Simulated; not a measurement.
# BSiH₂+ (quintet): inputs that go wrong

2 inputs are run for BSiH₂+ (quintet) as typed; the log has to tell whether the result can be used and what must change.

Program: an electronic-structure code, Gaussian basis. Level of theory: the settings change from run to run. These are calculated values, not measurements.

23 further runs of the same task are left out: 12 that didn't finish, 11 set aside as unsound or not needed.

**1. The system**

The geometry is a PBE0/def2-TZVP stationary point (not a proven minimum) of the parent state, kept for this charge and spin.

4 atoms, charge 1, spin multiplicity 5.

Atoms are counted from 1 here; the program's logs count them from 0.

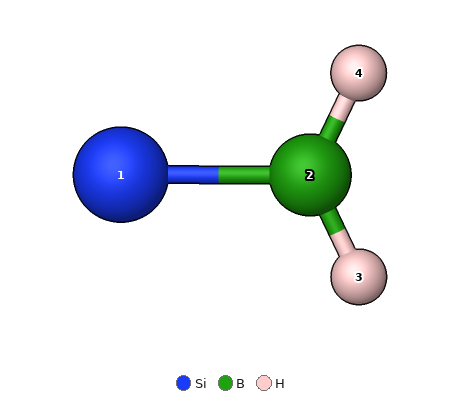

The structure; silicon blue, boron green, hydrogen pink; atoms are numbered from 1 in the order of the file.

**2. Input 1**

Contents of in.yaml:

```yaml
crystal:
  periodic: [false, false, false]
  atoms:
    - {symbol: Si, position_ang: [0.000000, 0.000000, 0.649966]}
    - {symbol: B, position_ang: [0.000000, 0.000000, -1.342837]}
    - {symbol: H, position_ang: [0.000000, -1.075954, -1.853888]}
    - {symbol: H, position_ang: [0.000000, 1.075954, -1.853888]}
basis:
  gaussian: {orbitals: 6-31G}
total_charge: 1
magnetization: {spin_polarized: false, initial_magnetization: 4}
correlation: {method: sc_nevpt2, electrons: all}
```

Started as:

```console
$ dft run in.yaml --threads 1 --pin off --events-out ev --progress --plain --max-ram 2393MiB
```

Output:

```text
Error: this correlation method needs an active space: name one as the reference
```

Run time: 0.03 s. Hardware: 1 thread of Intel Xeon Platinum 8375C at 2.90GHz, shared host.

Diagnosis: The run was refused. This method needs an active space and has none. Fix: add an active_space block.

**3. Input 2**

Contents of in.yaml:

```yaml
crystal:
  periodic: [false, false, false]
  atoms:
    - {symbol: Si, position_ang: [0.000000, 0.000000, 1.228241]}
    - {symbol: B, position_ang: [0.000000, 0.000000, -2.537559]}
    - {symbol: H, position_ang: [0.000000, -2.033230, -3.503292]}
    - {symbol: H, position_ang: [0.000000, 2.033230, -3.503292]}
basis:
  gaussian: {orbitals: STO-3G}
total_charge: 1
magnetization: {spin_polarized: false, initial_magnetization: 4}
correlation: {active_space: {window: {electrons: 6, orbitals: 9}}}
scf: {lower_state_search: off}
```

Launched as before.

Output:

```text
Functional definition: HF
  name "HF"
  cite "Fock, Z. Phys. 61, 126 (1930) doi:10.1007/BF01340294"
  parent pbe
  exchange = exact_x
  correlation = 0
these checks for a lower state are left out or cut short: stability, starts, cluster_reference, orbital_swaps, neighbouring_geometries, increment
176 factors; integrals over basis functions are off by at most 2.1e-5 eV
mean field evaluation 1: about -8445.3109 eV, gradient 5.1e0 eV
mean field evaluation 2: about -8445.3314 eV, gradient 5.1e0 eV
mean field evaluation 4: about -8445.4613 eV, gradient 2.7e0 eV
mean field evaluation 8: about -8445.4615 eV, gradient 2.7e0 eV
mean field evaluation 16: about -8446.8060 eV, gradient 1.2e-5 eV
mean field -8446.80595028 eV, -310.4143932220 hartree, gradient 1.2e-6 eV, S^2 6.000000; 0 other end points of the search recorded, 0 dependent functions left out
reference -8446.80595028 eV, -310.4143932220 hartree; 12, 8 occupied and 4, 8 virtual orbitals, 176 factors
state -8448.02240307 eV, -310.4590970376 hartree
Total energy: -8448.02240307 eV, -310.4590970376 hartree
Checks for a lower state left out: stability, starts, cluster_reference, orbital_swaps, neighbouring_geometries, increment
```

Wall time 0.45 s (1 thread of Intel Xeon Platinum 8375C at 2.90GHz, shared host).

**Diagnosis.** The run converged, which proves nothing about the input. The coordinates are scaled by the bohr-ångström factor. The shortest distance is 2.25 Å, against 1.19 Å in the geometry of step 1. Its energy belongs to another geometry. To mend it, restore the coordinates in ångström.

**4. How the runs ended**

```csv
input,level,ended,cause,time
1,'sc_nevpt2'/6-31G,refused,this method needs an active space and has none,0.03 s
2,"CASSCF(6,9)/STO-3G",converged,the coordinates are scaled by the bohr-ångström factor,0.45 s
```

1 refused, 1 converged. The input that converges on a wrong geometry or spin is the dangerous one: no error points at it, so geometry and ⟨S²⟩ have to be checked.
